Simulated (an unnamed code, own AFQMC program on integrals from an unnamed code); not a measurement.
# BC (doublet): AFQMC on the coupled-cluster ladder at distance B1–C2 = 1.489 Å, 6-31G

How near does AFQMC come to the top of the ladder for BC (doublet)?

Method: 6-31G, frozen cores; program: unnamed code, Gaussian basis, and an in-house AFQMC program on its integrals; all values are calculated.

To be run: Full CI; PBE (unrestricted); r2SCAN (unrestricted); PBE0 (unrestricted); B3LYP (unrestricted); wB97M-V (unrestricted); B2PLYP (unrestricted); CCSD(T) on UHF; Full CI in the symmetry of the determinant; CCSDT(Q) on UHF; CCSDTQ on UHF; Phaseless AFQMC, CISD trial on UHF; Phaseless AFQMC, single-determinant trial on UHF; Phaseless AFQMC, CISD trial on UHF; CCSD(T) on ROHF; Full CI in the symmetry of the determinant; Full CI; Full CI (quartet); CCSDT(Q) on ROHF; CCSDTQ on ROHF; Phaseless AFQMC, CISD trial on ROHF; Phaseless AFQMC, single-determinant trial on ROHF; Free-projection AFQMC, CISD trial on ROHF; Phaseless AFQMC, CISD trial on ROHF; Phaseless AFQMC, first-order trial on ROHF.

10 further runs of the same task are left out: 1 for a known fault of the program, 9 that didn't finish.

**1. The geometry**

The geometry derives from a PBE0/def2-TZVP stationary point (not a proven minimum). One bond is set to the value named and the two fragments are kept rigid.

2 atoms, charge 0, spin multiplicity 2.

Atoms are counted from 1 here; the program's logs count them from 0.

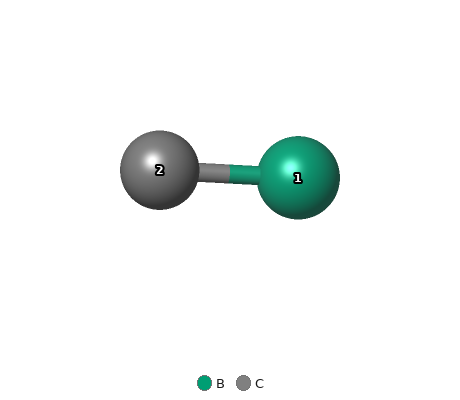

The geometry (boron teal, carbon grey); atoms are numbered from 1 in the order of the file.

**2. Full CI**

in.yaml

```yaml
crystal:
  periodic: [false, false, false]
  atoms:
    - {symbol: B, position_ang: [0.000000, 0.000000, 0.000000]}
    - {symbol: C, position_ang: [0.000000, 0.000000, 1.488912]}
basis:
  gaussian: {orbitals: 6-31G}
magnetization: {spin_polarized: false, initial_magnetization: 1}
correlation: {method: fci, electrons: outside_noble_gas}
```

On the command line:

```bash
> dft run in.yaml --threads 1 --pin off --events-out ev --progress --plain --max-ram 24576MiB --backend cuda --devices 0, --max-vram 18GiB
```

The log of the run, shortened:

```text
Functional definition: HF
  name "HF"
  cite "Fock, Z. Phys. 61, 126 (1930) doi:10.1007/BF01340294"
  parent pbe
[...]
401 factors; integrals over basis functions are off by at most 8.3e-8 eV
[...]
mean field -1693.16378458 eV, -62.2226214156 hartree, gradient 3.0e-6 eV, S^2 0.750000; 17 other end points of the search recorded, 0 dependent functions left out
determinant -1693.16378458 eV, -62.2226214156 hartree, with singles and doubles -1696.79180428 eV, -62.3559486805 hartree
determinant -1692.21296493 eV, -62.1876794382 hartree, with singles and doubles -1697.59874232 eV, -62.3856031064 hartree
determinant -1692.21296493 eV, -62.1876794382 hartree, with singles and doubles -1697.62287432 eV, -62.3864899412 hartree
unrestricted determinant -1695.09006894 eV, -62.2934110603 hartree, S^2 2.2351
2 core orbitals not correlated: weight in the atoms' cores, before any rotation towards them, 1.000 or more for the frozen orbitals, at most 0.000 for the correlated occupied ones
reference -1693.16378458 eV, -62.2226214156 hartree; 4, 3 occupied and 12, 13 virtual orbitals, 401 factors
state -1698.10384486 eV, -62.4041652826 hartree
2 core orbitals not correlated: weight in the atoms' cores, before any rotation towards them, 1.000 or more for the frozen orbitals, at most 0.000 for the correlated occupied ones
state -1698.10507677 eV, -62.4042105542 hartree
Total energy: -1698.10507677 eV, -62.4042105542 hartree
```

Wall time 56 s (1 × NVIDIA H100 80GB HBM3 with 1 thread of AMD EPYC 7R13 (Zen 3), shared host); peak host memory 1.5 GiB.

From the report: 254,800 determinants, symmetry B1.

**3. PBE (unrestricted)**

in.yaml

```yaml
crystal:
  periodic: [false, false, false]
  atoms:
    - {symbol: B, position_ang: [0.000000, 0.000000, 0.000000]}
    - {symbol: C, position_ang: [0.000000, 0.000000, 1.488912]}
basis:
  gaussian: {orbitals: 6-31G}
magnetization: {spin_polarized: true, initial_magnetization: 1}
hamiltonian: {xc: {name: PBE}}
output: {orbitals: {seedname: orbitals}}
```

On the command line:

```bash
> dft run in.yaml --threads 1 --pin off --events-out ev --progress --plain --max-ram 8192MiB --backend cpu
```

The log of the run, shortened:

```text
Functional definition: PBE
  name "PBE"
  cite "Perdew, Burke & Ernzerhof, Phys. Rev. Lett. 77, 3865 (1996) doi:10.1103/PhysRevLett.77.3865"
  parent pbe
[...]
253 factors; integrals over basis functions are off by at most 1.4e-4 eV
[...]
mean field -1701.91952405 eV, -62.5443889062 hartree, gradient 8.4e-6 eV, S^2 1.626082; 20 other end points of the search recorded, 0 dependent functions left out
reference -1701.91954639 eV, -62.5443897273 hartree; 6, 5 occupied and 12, 13 virtual orbitals, 253 factors
Total energy: -1701.91954639 eV, -62.5443897273 hartree
```

Wall time 2.4 s (1 thread of AMD EPYC 7R13 (Zen 3), shared host); peak memory 1.5 GiB.

From the report: ⟨S²⟩ of the determinant 1.626 (pure doublet: 0.75). The determinant is far from a pure spin state, so its energy mixes those of several spin states (harmless only where they are near-degenerate, as at dissociation).

**4. r2SCAN (unrestricted)**

in.yaml, as its differences from that of step 3:

```diff
@@ -8,3 +8,2 @@
 magnetization: {spin_polarized: true, initial_magnetization: 1}
-hamiltonian: {xc: {name: PBE}}
-output: {orbitals: {seedname: orbitals}}
+hamiltonian: {xc: {name: r2SCAN}}
```

The command is unchanged.

The log of the run, shortened:

```text
Functional definition: r2SCAN
  name "r2SCAN"
  cite "Furness, Kaplan, Ning, Perdew & Sun, J. Phys. Chem. Lett. 11, 8208 (2020) doi:10.1021/acs.jpclett.0c02405"
  cite "Furness, Kaplan, Ning, Perdew & Sun, J. Phys. Chem. Lett. 11, 9248 (2020) doi:10.1021/acs.jpclett.0c03077"
  parent r2scan
[...]
253 factors; integrals over basis functions are off by at most 1.4e-4 eV
[...]
mean field -1703.28312695 eV, -62.5945003886 hartree, gradient 5.5e-6 eV, S^2 1.747612; 15 other end points of the search recorded, 0 dependent functions left out
reference -1703.28313253 eV, -62.5945005939 hartree; 6, 5 occupied and 12, 13 virtual orbitals, 253 factors
Total energy: -1703.28313253 eV, -62.5945005939 hartree
```

Run time: 3.7 s. Hardware: 1 thread of AMD EPYC 7R13 (Zen 3), shared host; peak memory 1.5 GiB.

From the report: ⟨S²⟩ of the determinant 1.748 (pure doublet: 0.75). The determinant is far from a pure spin state, so its energy mixes those of several spin states (harmless only where they are near-degenerate, as at dissociation).

**5. PBE0 (unrestricted)**

in.yaml, as its differences from that of step 4:

```diff
@@ -8,2 +8,3 @@
 magnetization: {spin_polarized: true, initial_magnetization: 1}
-hamiltonian: {xc: {name: r2SCAN}}
+hamiltonian: {xc: {name: PBE0}}
+output: {orbitals: {seedname: orbitals}}
```

Same command.

The log of the run, shortened:

```text
Functional definition: PBE0
  name "PBE0"
  cite "Adamo & Barone, J. Chem. Phys. 110, 6158 (1999) doi:10.1063/1.478522"
  cite "Perdew, Burke & Ernzerhof, Phys. Rev. Lett. 77, 3865 (1996) doi:10.1103/PhysRevLett.77.3865"
  parent pbe
[...]
253 factors; integrals over basis functions are off by at most 1.4e-4 eV
[...]
mean field -1701.94828317 eV, -62.5454457845 hartree, gradient 3.6e-6 eV, S^2 1.756264; 10 other end points of the search recorded, 0 dependent functions left out
reference -1701.94830029 eV, -62.5454464135 hartree; 6, 5 occupied and 12, 13 virtual orbitals, 253 factors
Total energy: -1701.94830029 eV, -62.5454464135 hartree
```

Wall time 1.2 s (1 thread of AMD EPYC 7R13 (Zen 3), shared host); peak memory 1.5 GiB.

From the report: ⟨S²⟩ of the determinant 1.756 (pure doublet: 0.75). The determinant is far from a pure spin state, so its energy mixes those of several spin states (harmless only where they are near-degenerate, as at dissociation).

**6. B3LYP (unrestricted)**

in.yaml, as its differences from that of step 5:

```diff
@@ -8,3 +8,2 @@
 magnetization: {spin_polarized: true, initial_magnetization: 1}
-hamiltonian: {xc: {name: PBE0}}
-output: {orbitals: {seedname: orbitals}}
+hamiltonian: {xc: {name: B3LYP}}
```

Same command.

The log of the run, shortened:

```text
Functional definition: B3LYP
  name "B3LYP"
  cite "Stephens, Devlin, Chabalowski & Frisch, J. Phys. Chem. 98, 11623 (1994) doi:10.1021/j100096a001"
  cite "Becke, Phys. Rev. A 38, 3098 (1988) doi:10.1103/PhysRevA.38.3098"
  cite "Lee, Yang & Parr, Phys. Rev. B 37, 785 (1988) doi:10.1103/PhysRevB.37.785"
  cite "Vosko, Wilk & Nusair, Can. J. Phys. 58, 1200 (1980) doi:10.1139/p80-159"
[...]
253 factors; integrals over basis functions are off by at most 1.4e-4 eV
[...]
mean field -1704.43032761 eV, -62.6366592355 hartree, gradient 6.1e-6 eV, S^2 1.734749; 8 other end points of the search recorded, 0 dependent functions left out
reference -1704.43049858 eV, -62.6366655185 hartree; 6, 5 occupied and 12, 13 virtual orbitals, 253 factors
Total energy: -1704.43049858 eV, -62.6366655185 hartree
```

Run time: 1.1 s. Hardware: 1 thread of AMD EPYC 7R13 (Zen 3), shared host; peak memory 1.5 GiB.

From the report: ⟨S²⟩ of the determinant 1.735 (pure doublet: 0.75). The determinant is far from a pure spin state, so its energy mixes those of several spin states (harmless only where they are near-degenerate, as at dissociation).

**7. wB97M-V (unrestricted)**

in.yaml, as its differences from that of step 6:

```diff
@@ -8,2 +8,3 @@
 magnetization: {spin_polarized: true, initial_magnetization: 1}
-hamiltonian: {xc: {name: B3LYP}}
+hamiltonian: {xc: {name: wB97M-V}}
+output: {orbitals: {seedname: orbitals}}
```

Same command.

The log of the run, shortened:

```text
Functional definition: wB97M-V
  name "wB97M-V"
  cite "Mardirossian & Head-Gordon, J. Chem. Phys. 144, 214110 (2016) doi:10.1063/1.4952647"
  cite "Becke, J. Chem. Phys. 107, 8554 (1997) doi:10.1063/1.475007"
  cite "Vydrov & Van Voorhis, J. Chem. Phys. 133, 244103 (2010) doi:10.1063/1.3521275"
  # Of w^i u^j: cxij and so on, Table III.
[...]
  gx(w, u) = 1 - cx + cx01*u + cx10*w
[...]
253 factors; integrals over basis functions are off by at most 1.4e-4 eV
78 factors; integrals over basis functions are off by at most 9.5e-6 eV
[...]
mean field -1703.33586808 eV, -62.5964385895 hartree, gradient 5.7e-6 eV, S^2 1.740129; 11 other end points of the search recorded, 0 dependent functions left out
reference -1703.33588920 eV, -62.5964393657 hartree; 6, 5 occupied and 12, 13 virtual orbitals, 253 factors
Total energy: -1703.33588920 eV, -62.5964393657 hartree
```

Run time: 4.7 s. Hardware: 1 thread of AMD EPYC 7R13 (Zen 3), shared host; peak memory 1.5 GiB.

From the report: ⟨S²⟩ of the determinant 1.740 (pure doublet: 0.75). The determinant is far from a pure spin state, so its energy mixes those of several spin states (harmless only where they are near-degenerate, as at dissociation).

**8. B2PLYP (unrestricted)**

in.yaml, as its differences from that of step 7:

```diff
@@ -8,3 +8,3 @@
 magnetization: {spin_polarized: true, initial_magnetization: 1}
-hamiltonian: {xc: {name: wB97M-V}}
-output: {orbitals: {seedname: orbitals}}
+hamiltonian: {xc: {name: B2PLYP}}
+correlation: {electrons: outside_noble_gas}
```

Launched as before.

The log of the run, shortened:

```text
Functional definition: B2PLYP
  name "B2PLYP"
  cite "Grimme, J. Chem. Phys. 124, 034108 (2006) doi:10.1063/1.2148954"
  cite "Becke, Phys. Rev. A 38, 3098 (1988) doi:10.1103/PhysRevA.38.3098"
  cite "Lee, Yang & Parr, Phys. Rev. B 37, 785 (1988) doi:10.1103/PhysRevB.37.785"
[...]
253 factors; integrals over basis functions are off by at most 1.4e-4 eV
[...]
mean field -1701.01780782 eV, -62.5112514462 hartree, gradient 4.9e-6 eV, S^2 1.855153; 10 other end points of the search recorded, 0 dependent functions left out
2 core orbitals not correlated: weight in the atoms' cores, before any rotation towards them, 1.000 or more for the frozen orbitals, at most 0.000 for the correlated occupied ones
reference -1701.01791856 eV, -62.5112555158 hartree; 4, 3 occupied and 12, 13 virtual orbitals, 253 factors
second order -3.08891595 eV of doubles, -0.00000000 eV of singles
Total energy: -1701.85192587 eV, -62.5419047191 hartree
```

It took 1.6 s on 1 thread of AMD EPYC 7R13 (Zen 3), shared host; peak memory 1.5 GiB.

From the report: ⟨S²⟩ of the determinant 1.855 (pure doublet: 0.75). The determinant is far from a pure spin state, so its energy mixes those of several spin states (harmless only where they are near-degenerate, as at dissociation).

**9. CCSD(T) on UHF**

in.yaml, as its differences from that of step 8:

```diff
@@ -8,3 +8,2 @@
 magnetization: {spin_polarized: true, initial_magnetization: 1}
-hamiltonian: {xc: {name: B2PLYP}}
-correlation: {electrons: outside_noble_gas}
+correlation: {method: ccsd_t, electrons: outside_noble_gas, hamiltonian_folder: ham}
```

On the command line:

```bash
> dft run in.yaml --threads 1 --pin off --events-out ev --progress --plain --max-ram 24576MiB --backend cuda --devices 0, --max-vram 18GiB
```

The log of the run, shortened:

```text
Functional definition: HF
  name "HF"
  cite "Fock, Z. Phys. 61, 126 (1930) doi:10.1007/BF01340294"
  parent pbe
[...]
253 factors; integrals over basis functions are off by at most 1.4e-4 eV
[...]
mean field -1695.09002603 eV, -62.2934094834 hartree, gradient 1.9e-6 eV, S^2 2.235132; 15 other end points of the search recorded, 0 dependent functions left out
determinant -1695.09002603 eV, -62.2934094834 hartree, with singles and doubles -1697.63303929 eV, -62.3868634968 hartree
[...]
second order -2.25497482 eV of doubles, -0.00000000 eV of singles
cycle   1  -3.24942941 eV  change    1.9e-7 eV  update   3.0e-6
perturbative correction -0.32149385 eV, -0.0118146812 hartree
WARN: in the space of 8 natural orbitals, full CI finds another state of this spin 1.183 eV below this run's state, or below the method's energy where it doesn't find this run's state
WARN: the results are in doubt because among natural orbitals full CI differs from the method by +1.152 eV
Total energy: -1697.93030790 eV, -62.3977879169 hartree
In doubt: among natural orbitals full CI differs from the method by +1.152 eV
```

Run time: 31 s. Hardware: 1 × NVIDIA H100 80GB HBM3 with 1 thread of AMD EPYC 7R13 (Zen 3), shared host; peak host memory 1.5 GiB.

From the report: ⟨S²⟩ of the determinant 1.778 (pure doublet: 0.75); correlation -3.5709 eV; T1 0.039; largest double amplitude 0.23. The determinant is far from a pure spin state, so its energy mixes those of several spin states (harmless only where they are near-degenerate, as at dissociation). The program marks this result as in doubt; its last lines say why.

This run also writes the integrals to the folder ham.

**10. Full CI in the symmetry of the determinant**

in.yaml

```yaml
crystal:
  periodic: [false, false, false]
  atoms:
    - {symbol: B, position_ang: [0.000000, 0.000000, 0.000000]}
    - {symbol: C, position_ang: [0.000000, 0.000000, 1.488912]}
basis:
  gaussian: {orbitals: 6-31G, occupation: {up: {"A1": 4, "B1": 1, "B2": 1}, down: {"A1": 5}}}
magnetization: {spin_polarized: false, initial_magnetization: 1}
correlation: {method: fci, electrons: outside_noble_gas}
```

Same command.

The log of the run:

```text
Functional definition: HF
  name "HF"
  cite "Fock, Z. Phys. 61, 126 (1930) doi:10.1007/BF01340294"
  parent pbe
  exchange = exact_x
  correlation = 0
401 factors; integrals over basis functions are off by at most 8.3e-8 eV
Error: restricted open-shell determinants cannot hold 4 alpha and 5 beta electrons in irrep 0 (counted from 0)
```

Wall time 8.5 s (1 × NVIDIA H100 80GB HBM3 with 1 thread of AMD EPYC 7R13 (Zen 3), shared host); peak host memory 1.5 GiB.

The run was refused; it gives no energy for the table.

**11. CCSDT(Q) on UHF**

in.yaml

```yaml
crystal:
  periodic: [false, false, false]
  atoms:
    - {symbol: B, position_ang: [0.000000, 0.000000, 0.000000]}
    - {symbol: C, position_ang: [0.000000, 0.000000, 1.488912]}
basis:
  gaussian: {orbitals: 6-31G}
magnetization: {spin_polarized: true, initial_magnetization: 1}
correlation: {method: ccsdt_q, electrons: outside_noble_gas}
```

The command is unchanged.

The log of the run, shortened:

```text
Functional definition: HF
  name "HF"
  cite "Fock, Z. Phys. 61, 126 (1930) doi:10.1007/BF01340294"
  parent pbe
[...]
401 factors; integrals over basis functions are off by at most 8.3e-8 eV
[...]
mean field -1695.09006894 eV, -62.2934110604 hartree, gradient 1.9e-6 eV, S^2 2.235127; 15 other end points of the search recorded, 0 dependent functions left out
determinant -1695.09006894 eV, -62.2934110604 hartree, with singles and doubles -1697.63308934 eV, -62.3868653362 hartree
[...]
second order -2.25498338 eV of doubles, -0.00000000 eV of singles
cycle   1  -2.65221891 eV  change   -4.0e-1 eV  update   8.6e-2
[...]
cycle  30  -3.98740358 eV  change   -8.0e-7 eV  update   2.8e-7
perturbative correction -0.17729589 eV, -0.0065155039 hartree
WARN: in the space of 8 natural orbitals, full CI finds another state of this spin 1.193 eV below this run's state, or below the method's energy where it doesn't find this run's state
WARN: the results are in doubt because among natural orbitals full CI differs from the method by +1.595 eV
Total energy: -1698.52413563 eV, -62.4196106833 hartree
In doubt: among natural orbitals full CI differs from the method by +1.595 eV
```

Run time: 56 s. Hardware: 1 × NVIDIA H100 80GB HBM3 with 1 thread of AMD EPYC 7R13 (Zen 3), shared host; peak host memory 1.5 GiB.

From the report: ⟨S²⟩ of the determinant 1.778 (pure doublet: 0.75); correlation -4.1647 eV; T1 0.055; largest double amplitude 0.71. The determinant is far from a pure spin state, so its energy mixes those of several spin states (harmless only where they are near-degenerate, as at dissociation). The program marks this result as in doubt; its last lines say why.

(Continued in part 2 of 4.)
